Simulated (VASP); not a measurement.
# The band structure of ZnSe by PBE and TB-mBJ

Stilleite (ZnSe), cubic, space group F4̄3m (No. 216); a = 5.735 Å. The same cell and path were run with PBE and TB-mBJ in VASP. Each set has its zero at its own valence-band top.

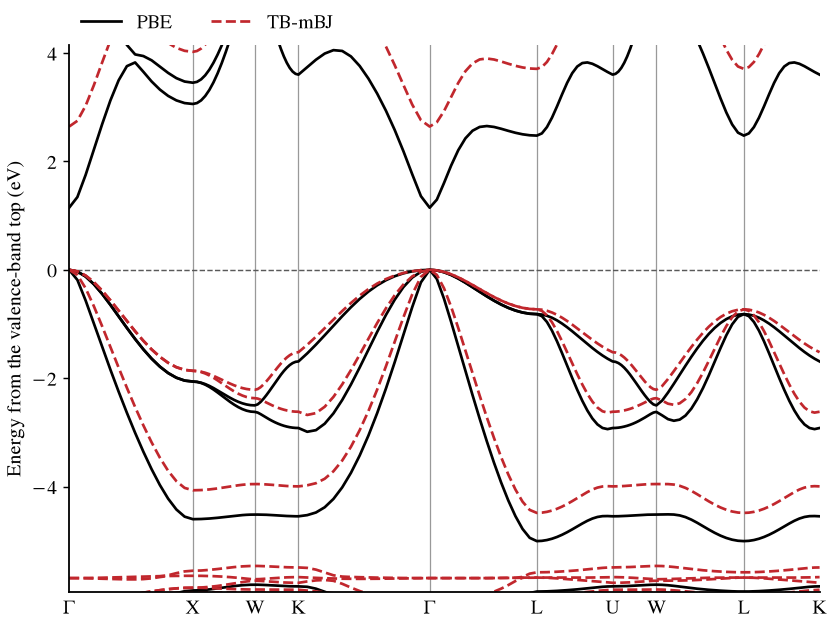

| functional | gap on the path (eV) | smallest vertical gap (eV) | valence top | conduction bottom |
| --- | --- | --- | --- | --- |
| PBE | 1.15 | 1.15 | Γ | Γ |
| TB-mBJ | 2.64 | 2.64 | Γ | Γ |

TB-mBJ gives the widest gap on this path, 2.64 eV, and PBE the narrowest, 1.15 eV: 1.49 eV apart. Both band edges stay at the same points. Spin–orbit coupling isn't included.

Unless a measurement is named, the values are calculated.

Wall times of the underlying runs (VASP, SCF and bands, ZnSe, 2 atoms, k-mesh 7×7×7, cutoff 400 eV), all on 2 MPI ranks of Intel Xeon 6975P-C (Granite Rapids), shared host:

| level | wall time |
| --- | --- |
| PBE | 13 s |
| TB-mBJ | 27 s |
